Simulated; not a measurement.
# CdS (Greenockite): spin-orbit coupling beyond the local functionals

Aim: the spin-orbit change of the gap of CdS (Greenockite).

Program: the unnamed code. Level of theory: density functionals with and without spin-orbit coupling, plane waves, PAW. Results are calculated unless marked as measured.

**What was measured.**

- Gap 2.44 eV: direct optical gap from Tauc plot of (alpha h nu)^2; UV-Vis diffuse reflectance, Tauc plot; powder (hydrothermally grown snowflake-like CdS powder, without cocatalyst) (“Electric double layer-mediated polarization field for optimizing photogenerated carrier dynamics and thermodynamics”, 2023, pmc:10275871).

- Gap 2.5963 ± 0.0002 eV: B gap, Gamma7c-Gamma7v, natural isotopic composition; exciton reflectance; bulk crystal (natural CdS) (quoted in “Isotope dependence of band-gap energy”, 2008, arxiv:0807.2152).

- Gap 2.5809 ± 0.0002 eV: A gap, Gamma7c-Gamma9v, natural isotopic composition; exciton reflectance; bulk crystal (natural CdS) (quoted in “Isotope dependence of band-gap energy”, 2008, arxiv:0807.2152).

**1. Set-up**

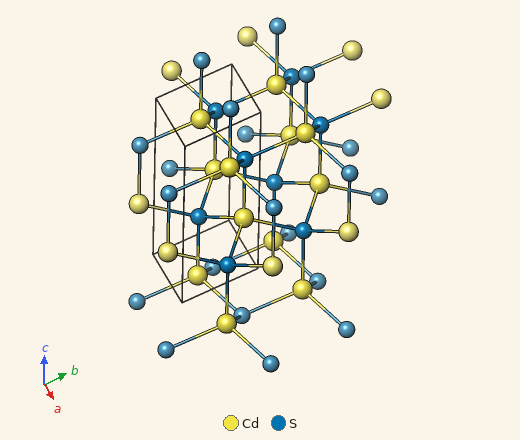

Start, viewed slightly off an axis; cadmium yellow, sulfur blue. 2×2×1 cells are drawn. Some periodic images of atoms are drawn too.

The cell and positions come from the Crystallography Open Database and are kept as given unless a step says otherwise. The default PAW set here is soft_2. Its files were made with PBE.

**2. HSE06, 6×6×2 mesh**

This step: DFT, HSE06, plane waves, PAW.

input.yaml reads:

```yaml
crystal:
  lattice:
    - [4.137, 0.0, 0.0]
    - [-2.0685, 3.5827470955, 0.0]
    - [0.0, 0.0, 6.7144]
  atoms:
    - { symbol: Cd, position: [0.6666666667, 0.3333333333, 0.0] }
    - { symbol: Cd, position: [0.3333333333, 0.6666666667, 0.5] }
    - { symbol: S, position: [0.6666666667, 0.3333333333, 0.375] }
    - { symbol: S, position: [0.3333333333, 0.6666666667, 0.875] }
kpoints:
  mp_grid: { grid: [6, 6, 2] }
  band_path:
    path:
      - [0.0, 0.0, 0.0]
      - [0.5, 0.0, 0.0]
      - [0.33333333, 0.33333333, 0.0]
      - [0.0, 0.0, 0.5]
      - [0.5, 0.0, 0.5]
      - [0.33333333, 0.33333333, 0.5]
    npoints: 1
hamiltonian:
  xc: hse06
scf:
  occupations: { method: fixed }
  n_extra_bands: 5
output:
  eigenvalues: true
```

Started as:

```
$ dft run input.yaml --threads 3 --pin off --max-ram 92160MiB --backend cuda --events-out ev --progress --plain --runs-dir out --devices 1 --max-vram 13GiB
```

Numbers of over 12 decimals in the logs are rounded to 6 here.

Log:

```text
scf.n_extra_bands = 5 over 26 filled bands (N_el = 52.0): the run solves 31 bands
GPUs: using 1 of 1 available (devices: 1).
Engine: dft, x86_64-unknown-linux-gnu
Pseudopotentials: kind: paw
Pseudopotential: Cd, paw, valence charge 20, recommended cutoff 420 eV (normal), Cd.paw
Pseudopotential: S, paw, valence charge 6, recommended cutoff 420 eV (normal), S.paw
Functional definition: HSE06
  parameter a = 0.25
  parameter omega = 0.11/bohr
  exchange = pbe_x - a*pbe_x_sr(omega) + a*exact_x_sr(omega)
  correlation = pbe_c
davidson cushion auto → on  (no smearing: the cushion is to keep the highest requested band from converging to the state above it; pin scf.eigensolver.cushion to override)
device memory: the entry about to start is reckoned to put 0.9 GiB on a device that reports 36.5 GiB free (of which the cap on the GPU budget leaves the run 13.0 GiB)
GPU FFT provider: cuFFT
GPU libraries: cuBLAS 13.8.2, cuFFT 12.4.0, cuSOLVER 12.3.4
Crystal: 4 atoms, lattice volume = 99.520 Å³
Basis set: ecut = 420 eV, 1943 PW (Γ)
Bands: 31, of which v1, the nominal top of the filled ones, is band 26 counted from 1 (25 counted from 0)
Symmetry: 12 space group operations
Space group: P63mc (ITA 186), of the structure as read, at distance tolerance 4.6e-5 Å
k-points: 14 of 72
Non-local potential: Cd, projectors of the file, l = 0: 3, l = 1: 2, l = 2: 2, l = 3: 1
Non-local potential: S, projectors of the file, l = 0: 2, l = 1: 2, l = 2: 2
PAW form: soft (Blöchl's): semilocal exchange-correlation on the pseudo side does not see the compensation charge
PAW frozen core: Cd, regenerated for the run's functional, and the local potential with it (the file was generated under x = pbe(κ = 0.804, μ = 0.219515), c = pbe(β = 0.066725))
PAW frozen core: S, regenerated for the run's functional, and the local potential with it (the file was generated under x = pbe(κ = 0.804, μ = 0.219515), c = pbe(β = 0.066725))
PAW one-centre angular grid: Cd, 590 points (default); XC on 64 Gauss nodes
PAW one-centre angular grid: S, 110 points (default); XC on 64 Gauss nodes
Initial density: superposition of atomic densities (neutral atoms: chi_scale 0, normalization atom), corrected by the library's trained network
Initial wavefunctions: pseudopotential atomic-orbital guess
GPU buffer pool allocated for 40500 grid points (all kernels)
GPU transforms: local potential and band sums: pruned to the plane-wave sphere, on 27×27×45
Functional: x = pbe(κ = 0.804, μ = 0.219515), c = pbe(β = 0.066725), warm-up for x = pbe(κ = 0.804, μ = 0.219515) + 0.25 (exact − pbe) at short range (hse, ω = 0.207870 Å⁻¹), c = pbe(β = 0.066725); HSE06 as pw.x's `hse` composes it (authors' and Libxc's form: `xc: wpbeh`)
[...]
GPU transforms: local potential and band sums: pruned to the plane-wave sphere, on 27×27×45
Exchange kernel: α = 0.2500, screened, ω = 0.2079 Å⁻¹, Wigner–Seitz truncation, v(0) = 1033.8021 eV·Å³, q-mesh 6×6×2, nearest image of the exchange supercell L = 13.43 Å, pair-density grid 20×20×30, without the augmentation charges, whose exchange is taken in its separable form by FFT convolution over the k-point mesh (sized by the pseudopotential files, 24×24×45 at the most), smooth part of the exact exchange by density-matrix convolution in up to 2.94 GiB of GPU memory as planned if the GPU has room (build and FFT work areas not counted)
Frozen-core exchange: fock
SCF iter   1: F=—  HF=-18324.386307 eV  |F-HF|=—  |Δ(HF+E_count)|=         —  Δρ=4.90e-5  dr2=6.63e-7  ethr=4.79e-7  ⟨swp⟩=3.1  Hψ=1059  notcnv=0
preconditioner: auto → none  [insulator: Δε(μ)=2.245 eV  Ē_g=13.261 eV  n_scr=22 (ndim 8)  ℏωp=22.3 eV  f_vac=0.130]
SCF iter   2: F=—  HF=-18324.386307 eV  |F-HF|=—  |Δ(HF+E_count)|=   5.48e-8  Δρ=1.67e-5  dr2=1.61e-7  ethr=1.21e-9  ⟨swp⟩=3.9  Hψ=1397  notcnv=0
SCF iter   3: F=-18324.386307 eV  HF=-18324.386307 eV  |F-HF|=1.42e-8  |Δ(HF+E_count)|=   2.54e-8  Δρ=4.57e-6  dr2=4.08e-8  ethr=2.42e-10  ⟨swp⟩=3.0  Hψ=1288  notcnv=0
SCF 3 converged in 3 iterations: F = -18324.386307 eV  dr2 = 4.08e-8
hybrid outer 2: dexx = +4.068e-7 eV, tail = 1.25e-7 eV, Δε = 2.76e-3 eV (about 1.65e-4 eV left of the loop's levels)
device memory: the entry about to start is reckoned to put 0.5 GiB on a device that reports 39.9 GiB free (of which the cap on the GPU budget leaves the run 13.0 GiB)
NSCF: frozen V_eff on 6 k-points
hybrid SCF converged: 2 outer / 9 inner (+2 warm-up), last move |dexx| = 4.07e-7 eV, tail = 1.25e-7 eV
Stability not checked: this state was not tested for a lower state beside it, because the functional holds exact exchange (a hybrid, or Hartree-Fock), whose exchange loop this test does not read (fock_operator; see scf.lower_state_search)
Free energy (F): -18324.386308 eV
Frozen-core exchange: fock
Harris-Foulkes:  -18324.386308 eV  (|F-HF|=1.42e-8)
Internal energy: -18324.386308 eV  (E = F + TS)
E sigma→0 (E₀):  -18324.386308 eV
Fermi energy:    6.221301 eV
--- Per-component energies (eV) ---
  E_band       = -1142.079105
  E_kinetic    = 1225.565755
  E_local      = -8051.300392  (includes V_loc(G=0)·N_el)
  E_nonlocal   = 125.723412
  E_hartree    = 3702.970168
  E_xc         = -438.006235
  E_vxc        = -491.380564  (∫ρ·V_xc dr)
  E_exx        = -199.370919  (= α·E_x^exact, valence–valence)
  E_paw        = -9288.881636  (= ΣΔE_a)
  E_vpaw       = -957.900162  (= ΣTr[D̂ρ^β])
  E_aug_tail   = 0.000032  (compensation charges beyond the density's cutoff)
  E_ewald      = -5399.695785
  E_core_change = -1.390708  (= ΣΔE_core)
  E_smearing   = -0.000000  (= −TS)
  E_closure    = -0.000000  (closes the sum)
  Σ components = -18324.386308   (vs F -18324.386308, Δ=3.64e-12)
--- Band table (eV; the first three rows and the last of 14) ---
  k-point 0: bands = [... 22 lower, 5.3923, 6.1740, 6.2213, 6.2213, 8.4659, 10.1128, 13.8483, 13.8483, ... 1 higher]
  k-point 1: bands = [... 22 lower, 5.7925, 5.7925, 5.7925, 5.7925, 10.1609, 10.1609, 13.5478, 13.5478, ... 1 higher]
  k-point 2: bands = [... 22 lower, 5.0334, 5.0568, 5.9561, 6.0227, 9.5826, 11.0107, 13.0846, 14.1993, ... 1 higher]
  k-point 13: bands = [... 22 lower, 3.6296, 3.6296, 5.0204, 5.0204, 11.7818, 11.7818, 13.3333, 13.3333, ... 1 higher]
```

It took 19 s on 1 × NVIDIA H100 80GB HBM3 (shared by 6 runs) with 3 threads of AMD EPYC 7R13 (Zen 3), shared host; peak memory 1.3 GiB; 22 s of CPU time.

This step gave:

```
gap                     : 2.245 eV
valence top at          : Γ
conduction bottom at    : Γ
least direct gap        : 2.245 eV
exact-exchange fraction : 0.25
```

The gap is direct, at Γ.

**3. HSE06+SOC, 6×6×2 mesh**

The many-body steps leave out spin-orbit coupling, so its effect is taken from a two-component run, with twice the bands.

This step: DFT, HSE06 with spin-orbit coupling, plane waves, PAW.

input.yaml: that of step 2 with these lines changed.

```diff
@@ -25,3 +25,6 @@
   occupations: { method: fixed }
-  n_extra_bands: 5
+  n_extra_bands: 10
+magnetization:
+  noncollinear: true
+  spin_orbit: true
 output:
```

Log:

```text
[...]
GPUs: using 1 of 1 available (devices: 1).
[...]
non-collinear run that drives no moment, with spin-orbit: no starting moment large enough to seed its density (crystal.atoms[].spin), no starting occupations that ask for one, no magnetisation constraint and no magnetic field, so the semilocal B_xc is pinned to zero
[...]
GPU FFT provider: cuFFT
GPU libraries: cuBLAS 13.8.2, cuFFT 12.4.0, cuSOLVER 12.3.4
Crystal: 4 atoms, lattice volume = 99.520 Å³
Basis set: ecut = 420 eV, 1943 PW (Γ)
Bands: 62, of which v1, the nominal top of the filled ones, is band 52 counted from 1 (51 counted from 0)
Symmetry: 12 space group operations + 12 with time reversal
[...]
k-points: 14 of 72
Projection manifold: j_resolved (fully-relativistic pseudo-atomic orbitals)
[...]
GPU buffer pool allocated for 40500 grid points (all kernels)
[...]
SCF iter   1: F=—  HF=-18321.079801 eV  |F-HF|=—  |Δ(HF+E_count)|=         —  Δρ=2.88e-2  dr2=7.26e-1  dr2_m=0.00e0 (ungated)  ethr=1.00e-1  |M|=0.00e0 ∫|m|=0.00e0 μB  |m|>n=0.0e0 m-floor=0.0e0 τ_xc=0.0e0  β_m=0.30  ⟨swp⟩=6.3  Hψ=3034  notcnv=0
[...]
SCF iter   5: F=-18321.005426 eV  HF=-18321.005431 eV  |F-HF|=5.73e-6  |Δ(HF+E_count)|=   3.74e-5  Δρ=3.14e-4  dr2=5.51e-5  dr2_m=0.00e0 (ungated)  ethr=9.05e-7  |M|=0.00e0 ∫|m|=0.00e0 μB  |m|>n=0.0e0 m-floor=0.0e0 τ_xc=0.0e0  ⟨swp⟩=3.0  Hψ=2058  notcnv=0
SCF 1 stopped early in 5 iterations: F = -18321.005426 eV  dr2 = 5.51e-5
[...]
GPU FFT provider: cuFFT
GPU libraries: cuBLAS 13.8.2, cuFFT 12.4.0, cuSOLVER 12.3.4
Projection manifold: j_resolved (fully-relativistic pseudo-atomic orbitals)
[...]
GPU buffer pool allocated for 40500 grid points (all kernels)
[...]
Frozen-core exchange: fock
SCF iter   1: F=—  HF=-18322.526952 eV  |F-HF|=—  |Δ(HF+E_count)|=         —  Δρ=6.43e-3  dr2=3.16e-2  dr2_m=0.00e0 (ungated)  ethr=1.06e-6  |M|=0.00e0 ∫|m|=0.00e0 μB  |m|>n=0.0e0 m-floor=0.0e0 τ_xc=0.0e0  β_m=0.30  ⟨swp⟩=7.4  Hψ=4598  notcnv=0
[...]
SCF iter   5: F=-18322.532929 eV  HF=-18322.532934 eV  |F-HF|=5.04e-6  |Δ(HF+E_count)|=   2.33e-4  Δρ=1.05e-4  dr2=1.45e-5  dr2_m=0.00e0 (ungated)  ethr=1.85e-7  |M|=0.00e0 ∫|m|=0.00e0 μB  |m|>n=0.0e0 m-floor=0.0e0 τ_xc=0.0e0  ⟨swp⟩=3.9  Hψ=2331  notcnv=0
SCF 2 stopped early in 5 iterations: F = -18322.532929 eV  dr2 = 1.45e-5
[...]
hybrid outer 1: dexx = +1.657e-2 eV, tail = 7.19e-5 eV
GPU FFT provider: cuFFT
GPU libraries: cuBLAS 13.8.2, cuFFT 12.4.0, cuSOLVER 12.3.4
Projection manifold: j_resolved (fully-relativistic pseudo-atomic orbitals)
GPU buffer pool allocated for 40500 grid points (all kernels)
[...]
Frozen-core exchange: fock
SCF iter   1: F=—  HF=-18322.532999 eV  |F-HF|=—  |Δ(HF+E_count)|=         —  Δρ=4.20e-5  dr2=1.05e-6  dr2_m=0.00e0 (ungated)  ethr=6.92e-7  |M|=0.00e0 ∫|m|=0.00e0 μB  |m|>n=0.0e0 m-floor=0.0e0 τ_xc=0.0e0  β_m=0.30  ⟨swp⟩=3.0  Hψ=2078  notcnv=0
[...]
SCF iter   4: F=-18322.532999 eV  HF=-18322.532999 eV  |F-HF|=7.93e-9  |Δ(HF+E_count)|=   4.60e-8  Δρ=3.34e-6  dr2=5.83e-8  dr2_m=0.00e0 (ungated)  ethr=1.65e-11  |M|=0.00e0 ∫|m|=0.00e0 μB  |m|>n=0.0e0 m-floor=0.0e0 τ_xc=0.0e0  ⟨swp⟩=2.0  Hψ=4127  notcnv=0
SCF 3 converged in 4 iterations: F = -18322.532999 eV  dr2 = 5.83e-8
[...]
NSCF: frozen V_eff on 6 k-points
[...]
Magnetization: |M| = 0.0000 μB,  M = (+0.0000, +0.0000, +0.0000) μB
Absolute magnetization: 0.0000 μB (∫|m|)
  site 0: m = (+0.0000, +0.0000, +0.0000) μB, |m| = 0.0000 μB  (R = 1.04 Å)
  site 1: m = (+0.0000, +0.0000, +0.0000) μB, |m| = 0.0000 μB  (R = 1.04 Å)
  site 2: m = (+0.0000, +0.0000, +0.0000) μB, |m| = 0.0000 μB  (R = 1.04 Å)
  site 3: m = (+0.0000, +0.0000, +0.0000) μB, |m| = 0.0000 μB  (R = 1.04 Å)
Free energy (F): -18322.533000 eV
Frozen-core exchange: fock
[...]
Internal energy: -18322.533000 eV  (E = F + TS)
E sigma→0 (E₀):  -18322.533000 eV
Fermi energy:    6.244054 eV
[...]
--- Band table (eV; the first three rows and the last of 14) ---
  k-point 0: bands = [... 48 lower, 6.2236, 6.2236, 6.2441, 6.2441, 8.4664, 8.4664, 10.1120, 10.1120, ... 6 higher]
  k-point 1: bands = [... 48 lower, 5.8195, 5.8195, 5.8195, 5.8195, 10.1593, 10.1593, 10.1593, 10.1593, ... 6 higher]
  k-point 2: bands = [... 48 lower, 5.9347, 5.9677, 6.0204, 6.0419, 9.5763, 9.5887, 11.0039, 11.0148, ... 6 higher]
  k-point 13: bands = [... 48 lower, 5.0130, 5.0130, 5.0271, 5.0271, 11.7578, 11.7578, 11.8020, 11.8020, ... 6 higher]
```

The job ended after 47 s (1 × NVIDIA H100 80GB HBM3 (shared by 6 runs) with 3 threads; peak memory 1.8 GiB).

This step gave:

```yaml
gap: 2.222 eV
valence_top_at: Γ
conduction_bottom_at: Γ
least_direct_gap: 2.222 eV
exact_exchange_fraction: 0.25
```

The gap stands −0.02 eV against HSE06.

**4. Together**

Times are wall times on 1 × NVIDIA H100 80GB HBM3 (shared by 6 runs) with 3 threads of AMD EPYC 7R13 (Zen 3), shared host, good to a factor of about two.

| level | gap (eV) | with coupling (eV) | change (eV) | time | with coupling |
| --- | --- | --- | --- | --- | --- |
| HSE06 | 2.24 | 2.22 | −0.02 | 19 s | 47 s |

**5. Outcome**

| Item | Value |
| --- | --- |
| HSE06 | 2.24 eV |
| HSE06+SOC | 2.22 eV |

Spin-orbit coupling changes the gap by −0.02 eV and the least direct gap by −0.02 eV. Against experiment, by HSE06+SOC: the direct gap of 2.22 eV lies −0.22 eV from the measured 2.44 eV (direct, 2023); the direct gap of 2.22 eV lies −0.37 eV from the measured 2.5963 ± 0.0002 eV (exciton, quoted 2008); the direct gap of 2.22 eV lies −0.36 eV from the measured 2.5809 ± 0.0002 eV (exciton, quoted 2008). An exciton line or allowed optical edge lies below the quasiparticle gap by the binding energy; a forbidden edge can push the onset above it. The lattice is static and excitons are left out.

[Paths, hosts, dates, memory and timing lines, banners, echoed tables and standing remarks are left out of the program output.]

[Logs are printed without paths, hosts, clocks, repeated set-up lines and the standing remarks that a program may print on its own settings, such as how far it seeks lower states.]

[Runs of the session that timed out or met a known fault of the program may be left out.]

[Cells called generated may have been cut or substituted from an entry of the Crystallography Open Database or the Materials Project.]

[Hosts, paths, dates, database ids (printed as entryN), source tags and the programs' standing remarks are cut or masked in the printed files.]

[A measured exciton line marks the direct gap, and lies below it by the binding energy; an indirect gap isn't to be set against it.]
